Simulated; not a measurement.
**Geometry relaxation, with input and output: C2H4NSi (charge +1)**

- system: C2H4NSi, charge +1
- method: RKS PBE0-D4/def2-TZVP

Figures and captions count atoms from 1; the log counts them from 0 in places.

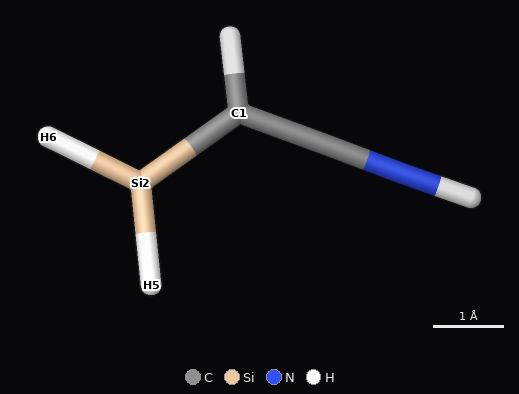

Figure 1. The starting structure (stick view, seen at a tilt; atoms are numbered from 1 in the order of the input). Bond lengths as drawn: C–C 1.37 Å, C–H 1.11 Å, C–N 1.17 Å, C–Si 1.76 Å, H–N 1.02 Å and H–Si 1.49 Å.

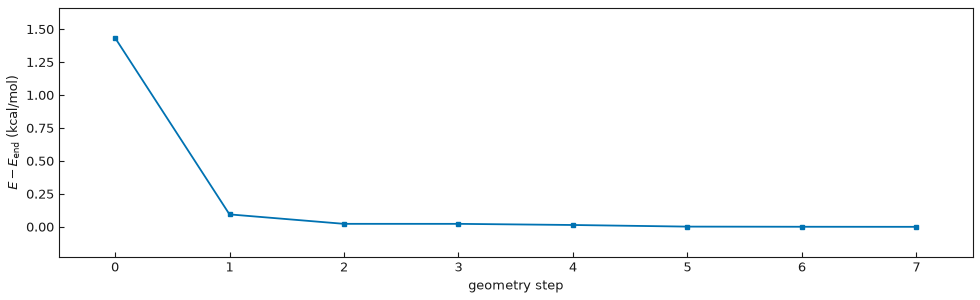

Figure 2. Progress of the relaxation, step by step (the first geometry is step 0 here and step 1 in the log).

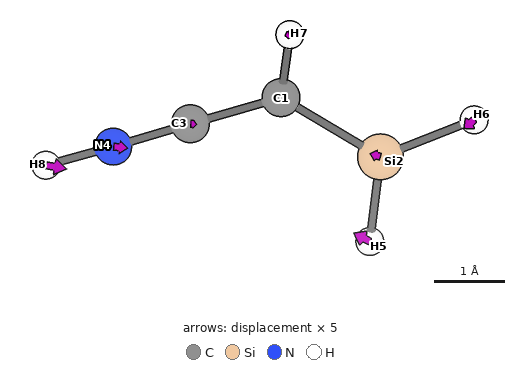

Figure 3. The starting structure with the displacements as pink arrows, magnified 5 times (ball-and-stick view, seen at an oblique angle). The two geometries are laid on each other by the best rigid fit. The atom that moves furthest after the best rigid fit is H8 (0.064 Å). By element the largest moves are H 0.064 Å, N 0.045 Å, Si 0.034 Å, C 0.020 Å. Among the contacts that change: C1–Si2 1.761 → 1.734 Å, C3–N4 1.173 → 1.152 Å, C1–H7 1.107 → 1.088 Å, Si2–H5 1.489 → 1.471 Å. Over 7 geometry steps the energy falls by 1.44 kcal/mol. The largest force component goes from 1.9 to 0.0012 eV/Å. (Atoms are counted from 1 in the order of the input.)

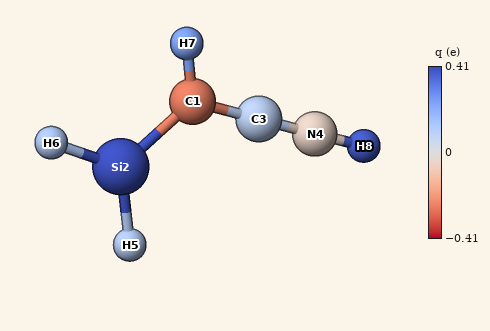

Figure 4. Mulliken charges, as the colour of each atom (ball-and-stick view, seen at a tilt; atoms are numbered from 1 in the order of the input). By element: C −0.25 to +0.09, Si +0.39, N −0.04 and H +0.11 to +0.37 e.

The input that produced these results follows, with the program's output.

### Input
```yaml
crystal:
  periodic: [false, false, false]
  atoms:
    - {symbol: C, position_ang: [0.469428, 0.400892, -0.092344]}
    - {symbol: Si, position_ang: [-0.999516, 1.370019, -0.142392]}
    - {symbol: C, position_ang: [0.500003, -0.957944, 0.111173]}
    - {symbol: N, position_ang: [0.515344, -2.118161, 0.285788]}
    - {symbol: H, position_ang: [-2.329441, 0.725917, 0.040920]}
    - {symbol: H, position_ang: [-0.870159, 2.833933, -0.368604]}
    - {symbol: H, position_ang: [1.451908, 0.892426, -0.227219]}
    - {symbol: H, position_ang: [0.551640, -3.123318, 0.434984]}
basis:
  gaussian: {orbitals: def2-TZVP}
total_charge: 1
hamiltonian: {xc: pbe0, dispersion: d4}
relax: {f_tol: 0.005, max_steps: 200}
```

Run as:
```bash
dft run in.yaml --threads 2 --pin off --events-out ev --progress --plain --max-ram 4352MiB
```

### The program's output
```
Functional definition: PBE0
  name "PBE0"
  cite "Adamo & Barone, J. Chem. Phys. 110, 6158 (1999) doi:10.1063/1.478522"
  cite "Perdew, Burke & Ernzerhof, Phys. Rev. Lett. 77, 3865 (1996) doi:10.1103/PhysRevLett.77.3865"
  parent pbe
  parameter a = 0.25
  parameter kappa = 0.804
  parameter beta = 0.06672455060314922
  exchange = (1 - a)*pbe_x(kappa = kappa, mu = beta*pi^2/3) + a*exact_x
  correlation = pbe_c(beta = beta)
959 factors; their error is unknown
mean field evaluation 1: about -11478.9537 eV, gradient 7.4e1 eV
mean field evaluation 2: about -11457.5967 eV, gradient 1.0e2 eV
mean field evaluation 4: about -11491.0570 eV, gradient 1.1e1 eV
mean field evaluation 8: about -11491.3477 eV, gradient 8.7e-2 eV
mean field evaluation 16: about -11491.3871 eV, gradient 1.4e-5 eV
mean field -11491.38710842 eV, -422.3006870925 hartree, gradient 1.4e-5 eV, S^2 0.000000; 0 other end points of the search recorded, 0 dependent functions left out
the calculation of the forces begins
reference -11491.38713809 eV, -422.3006881827 hartree; 18, 18 occupied and 136, 136 virtual orbitals, 959 factors
relax step   1: F+E_penalty+E_count = -11491.49795056 eV  Δ(F+E_penalty+E_count) = +0.000e0 eV  max|allowed force component| = 1.869e0 eV/Å  Δτ_max = 0.0000 Å  (29 SCF iters, accepted)
these checks for a lower state are left out or cut short: starts, cluster_reference, orbital_swaps, neighbouring_geometries, increment
959 factors; their error is unknown
mean field -11491.44432597 eV, -422.3027897986 hartree, gradient 1.2e-5 eV, S^2 0.000000; 0 other end points of the search recorded, 0 dependent functions left out
the calculation of the forces begins
reference -11491.44435553 eV, -422.3027908851 hartree; 18, 18 occupied and 136, 136 virtual orbitals, 959 factors
relax step   2: F+E_penalty+E_count = -11491.55608818 eV  Δ(F+E_penalty+E_count) = -5.814e-2 eV  max|allowed force component| = 2.945e-1 eV/Å  Δτ_max = 0.0419 Å  (33 SCF iters, accepted)
these checks for a lower state are left out or cut short: starts, cluster_reference, orbital_swaps, neighbouring_geometries, increment
959 factors; their error is unknown
mean field -11491.44716695 eV, -422.3028942029 hartree, gradient 1.2e-5 eV, S^2 0.000000; 0 other end points of the search recorded, 0 dependent functions left out
the calculation of the forces begins
reference -11491.44719645 eV, -422.3028952870 hartree; 18, 18 occupied and 136, 136 virtual orbitals, 959 factors
relax step   3: F+E_penalty+E_count = -11491.55920039 eV  Δ(F+E_penalty+E_count) = -3.112e-3 eV  max|allowed force component| = 5.561e-2 eV/Å  Δτ_max = 0.0162 Å  (33 SCF iters, accepted)
these checks for a lower state are left out or cut short: starts, cluster_reference, orbital_swaps, neighbouring_geometries, increment
959 factors; their error is unknown
mean field evaluation 32: about -11491.4073 eV, gradient 3.7e-1 eV
mean field -11491.44717613 eV, -422.3028945400 hartree, gradient 1.1e-5 eV, S^2 0.000000; 0 other end points of the search recorded, 0 dependent functions left out
the calculation of the forces begins
reference -11491.44720563 eV, -422.3028956241 hartree; 18, 18 occupied and 136, 136 virtual orbitals, 959 factors
relax step   4: F+E_penalty+E_count = -11491.55920649 eV  Δ(F+E_penalty+E_count) = -6.099e-6 eV  max|allowed force component| = 5.545e-2 eV/Å  Δτ_max = 0.0009 Å  (35 SCF iters, accepted)
these checks for a lower state are left out or cut short: starts, cluster_reference, orbital_swaps, neighbouring_geometries, increment
959 factors; their error is unknown
mean field -11491.44749963 eV, -422.3029064285 hartree, gradient 1.1e-5 eV, S^2 0.000000; 0 other end points of the search recorded, 0 dependent functions left out
the calculation of the forces begins
reference -11491.44752912 eV, -422.3029075124 hartree; 18, 18 occupied and 136, 136 virtual orbitals, 959 factors
relax step   5: F+E_penalty+E_count = -11491.55957993 eV  Δ(F+E_penalty+E_count) = -3.734e-4 eV  max|allowed force component| = 5.108e-2 eV/Å  Δτ_max = 0.0083 Å  (34 SCF iters, accepted)
these checks for a lower state are left out or cut short: starts, cluster_reference, orbital_swaps, neighbouring_geometries, increment
959 factors; their error is unknown
mean field -11491.44794169 eV, -422.3029226739 hartree, gradient 1.1e-5 eV, S^2 0.000000; 0 other end points of the search recorded, 0 dependent functions left out
the calculation of the forces begins
reference -11491.44797115 eV, -422.3029237565 hartree; 18, 18 occupied and 136, 136 virtual orbitals, 959 factors
relax step   6: F+E_penalty+E_count = -11491.56011252 eV  Δ(F+E_penalty+E_count) = -5.326e-4 eV  max|allowed force component| = 3.264e-2 eV/Å  Δτ_max = 0.0140 Å  (33 SCF iters, accepted)
these checks for a lower state are left out or cut short: starts, cluster_reference, orbital_swaps, neighbouring_geometries, increment
959 factors; their error is unknown
mean field -11491.44793603 eV, -422.3029224659 hartree, gradient 1.1e-5 eV, S^2 0.000000; 0 other end points of the search recorded, 0 dependent functions left out
the calculation of the forces begins
reference -11491.44796547 eV, -422.3029235479 hartree; 18, 18 occupied and 136, 136 virtual orbitals, 959 factors
relax step   7: F+E_penalty+E_count = -11491.56016183 eV  Δ(F+E_penalty+E_count) = -4.931e-5 eV  max|allowed force component| = 1.840e-2 eV/Å  Δτ_max = 0.0101 Å  (33 SCF iters, accepted)
these checks for a lower state are left out or cut short: starts, cluster_reference, orbital_swaps, neighbouring_geometries, increment
959 factors; their error is unknown
mean field evaluation 64: about -11491.4480 eV, gradient 5.0e-3 eV
mean field -11491.44797257 eV, -422.3029238086 hartree, gradient 1.1e-5 eV, S^2 0.000000; 0 other end points of the search recorded, 0 dependent functions left out
the calculation of the forces begins
reference -11491.44800201 eV, -422.3029248908 hartree; 18, 18 occupied and 136, 136 virtual orbitals, 959 factors
relax step   8: F+E_penalty+E_count = -11491.56018472 eV  Δ(F+E_penalty+E_count) = -2.289e-5 eV  max|allowed force component| = 1.170e-3 eV/Å  Δτ_max = 0.0035 Å  (34 SCF iters, accepted)
959 factors; their error is unknown
mean field -11491.44797257 eV, -422.3029238086 hartree, gradient 1.1e-5 eV, S^2 0.000000; 1 other end points of the search recorded, 0 dependent functions left out
the calculation of the forces begins
reference -11491.44800201 eV, -422.3029248908 hartree; 18, 18 occupied and 136, 136 virtual orbitals, 959 factors
Total energy: -11491.56021416 eV, -422.3070486113 hartree
Atom 0 at     0.481480     0.407665    -0.092350 Å, force    -0.001087    -0.000413     0.000059 eV/Å
Atom 1 at    -0.977380     1.344272    -0.139145 Å, force     0.000707    -0.000202    -0.000034 eV/Å
Atom 2 at     0.490762    -0.940159     0.109747 Å, force    -0.000424     0.000778    -0.000014 eV/Å
Atom 3 at     0.494720    -2.078988     0.280768 Å, force     0.000114    -0.001170     0.000131 eV/Å
Atom 4 at    -2.282779     0.691297     0.043183 Å, force    -0.000308     0.000306     0.000004 eV/Å
Atom 5 at    -0.888430     2.793460    -0.362793 Å, force    -0.000201     0.000293    -0.000042 eV/Å
Atom 6 at     1.453976     0.876092    -0.225516 Å, force     0.000752     0.000137    -0.000027 eV/Å
Atom 7 at     0.516859    -3.069875     0.428412 Å, force     0.000447     0.000272    -0.000076 eV/Å
Dipole moment:    -0.108974    -0.207741     0.038285 e Å
```

### Trajectory as extended XYZ (Å, eV, eV/Å), 8 frames, from step=1 to step=8
```
8
Properties=species:S:1:pos:R:3:forces:R:3 step=1 energy=-11491.49795
C     0.4694    0.4009   -0.0923    0.0244   0.1050  -0.0096
Si   -0.9995    1.3700   -0.1424    0.3520  -0.3316   0.0302
C     0.5000   -0.9579    0.1112   -0.0749  -1.8116   0.2777
N     0.5153   -2.1182    0.2858   -0.0005   1.8694  -0.2833
H    -2.3294    0.7259    0.0409    0.2917   0.1680  -0.0460
H    -0.8702    2.8339   -0.3686   -0.0448  -0.3319   0.0507
H     1.4519    0.8924   -0.2272   -0.5303  -0.3203   0.0779
H     0.5516   -3.1233    0.4350   -0.0175   0.6530  -0.0976
8
Properties=species:S:1:pos:R:3:forces:R:3 step=2 energy=-11491.55609
C     0.4716    0.3983   -0.0870   -0.0883   0.2025  -0.0431
Si   -0.9897    1.3516   -0.1396    0.2429  -0.1649   0.0158
C     0.4952   -0.9510    0.1127   -0.0659   0.2203  -0.0289
N     0.5068   -2.0891    0.2819    0.0237  -0.2945   0.0436
H    -2.3093    0.7176    0.0397    0.0715   0.0328  -0.0078
H    -0.8693    2.8024   -0.3650   -0.0245  -0.0775   0.0106
H     1.4438    0.8776   -0.2282   -0.1535  -0.0907   0.0346
H     0.5401   -3.0836    0.4277   -0.0059   0.1721  -0.0247
8
Properties=species:S:1:pos:R:3:forces:R:3 step=3 energy=-11491.55920
C     0.4704    0.3993   -0.1032    0.0128   0.0476   0.0556
Si   -0.9824    1.3466   -0.1378    0.0218  -0.0221  -0.0268
C     0.4911   -0.9470    0.1048   -0.0343   0.0283  -0.0026
N     0.5022   -2.0846    0.2812    0.0116  -0.0168  -0.0030
H    -2.2966    0.7116    0.0433   -0.0018  -0.0064  -0.0012
H    -0.8716    2.7937   -0.3631   -0.0104   0.0070   0.0097
H     1.4407    0.8785   -0.2155    0.0021  -0.0199  -0.0324
H     0.5353   -3.0743    0.4326   -0.0018  -0.0177   0.0008
8
Properties=species:S:1:pos:R:3:forces:R:3 step=4 energy=-11491.55921
C     0.4703    0.3993   -0.1031    0.0122   0.0473   0.0555
Si   -0.9825    1.3466   -0.1378    0.0212  -0.0222  -0.0267
C     0.4911   -0.9470    0.1048   -0.0309   0.0383  -0.0045
N     0.5032   -2.0847    0.2811    0.0070  -0.0174  -0.0026
H    -2.2966    0.7117    0.0433   -0.0017  -0.0062  -0.0013
H    -0.8715    2.7937   -0.3631   -0.0103   0.0070   0.0097
H     1.4406    0.8783   -0.2155    0.0024  -0.0198  -0.0323
H     0.5347   -3.0741    0.4326    0.0003  -0.0270   0.0022
8
Properties=species:S:1:pos:R:3:forces:R:3 step=5 energy=-11491.55958
C     0.4722    0.4027   -0.1015    0.0095  -0.0181   0.0511
Si   -0.9829    1.3458   -0.1380    0.0361   0.0069  -0.0247
C     0.4898   -0.9443    0.1058   -0.0281   0.0209  -0.0045
N     0.5015   -2.0822    0.2814    0.0042  -0.0046  -0.0030
H    -2.2954    0.7074    0.0417   -0.0021  -0.0103   0.0010
H    -0.8747    2.7936   -0.3607   -0.0158   0.0069   0.0061
H     1.4460    0.8727   -0.2186   -0.0029   0.0167  -0.0275
H     0.5327   -3.0720    0.4323   -0.0009  -0.0185   0.0014
8
Properties=species:S:1:pos:R:3:forces:R:3 step=6 energy=-11491.56011
C     0.4795    0.4065   -0.0926   -0.0324  -0.0204   0.0055
Si   -0.9786    1.3447   -0.1391    0.0163   0.0002  -0.0016
C     0.4881   -0.9418    0.1097    0.0295   0.0326  -0.0048
N     0.4959   -2.0805    0.2810   -0.0049  -0.0122   0.0012
H    -2.2863    0.6967    0.0423   -0.0046  -0.0064   0.0013
H    -0.8841    2.7931   -0.3623   -0.0042   0.0096  -0.0012
H     1.4513    0.8763   -0.2254    0.0052  -0.0093   0.0005
H     0.5233   -3.0713    0.4288   -0.0048   0.0058  -0.0009
8
Properties=species:S:1:pos:R:3:forces:R:3 step=7 energy=-11491.56016
C     0.4825    0.4082   -0.0926    0.0059  -0.0033   0.0003
Si   -0.9770    1.3439   -0.1391    0.0011  -0.0049   0.0008
C     0.4927   -0.9397    0.1095   -0.0184   0.0070   0.0000
N     0.4943   -2.0785    0.2807    0.0038  -0.0047   0.0005
H    -2.2814    0.6890    0.0434   -0.0013   0.0016  -0.0002
H    -0.8900    2.7933   -0.3626    0.0009  -0.0006  -0.0001
H     1.4547    0.8769   -0.2257    0.0044   0.0044  -0.0009
H     0.5134   -3.0694    0.4286    0.0036   0.0004  -0.0003
8
Properties=species:S:1:pos:R:3:forces:R:3 step=8 energy=-11491.56019
C     0.4815    0.4077   -0.0924   -0.0011  -0.0004   0.0001
Si   -0.9774    1.3443   -0.1391    0.0007  -0.0002   0.0000
C     0.4908   -0.9402    0.1097   -0.0004   0.0008   0.0000
N     0.4947   -2.0790    0.2808    0.0001  -0.0012   0.0001
H    -2.2828    0.6913    0.0432   -0.0003   0.0003   0.0000
H    -0.8884    2.7935   -0.3628   -0.0002   0.0003   0.0000
H     1.4540    0.8761   -0.2255    0.0008   0.0001   0.0000
H     0.5169   -3.0699    0.4284    0.0004   0.0003  -0.0001
```

### Results in brief

| quantity | value |
| --- | --- |
| outcome | converged |
| total energy | −11491.5602 eV |
| mean-field energy | −11491.4480 eV |
| dispersion energy | −0.1122 eV |
| SCF solution under orbital rotations | stable |
| largest force (length of the vector) at the end | 0.001 eV/Å |
| hardware | 2 threads of Intel Xeon @ 2.50GHz, 11 GiB of memory available, shared host |
| wall time | 47 s (CPU time 88 s) |
| peak memory | 0.32 GiB |
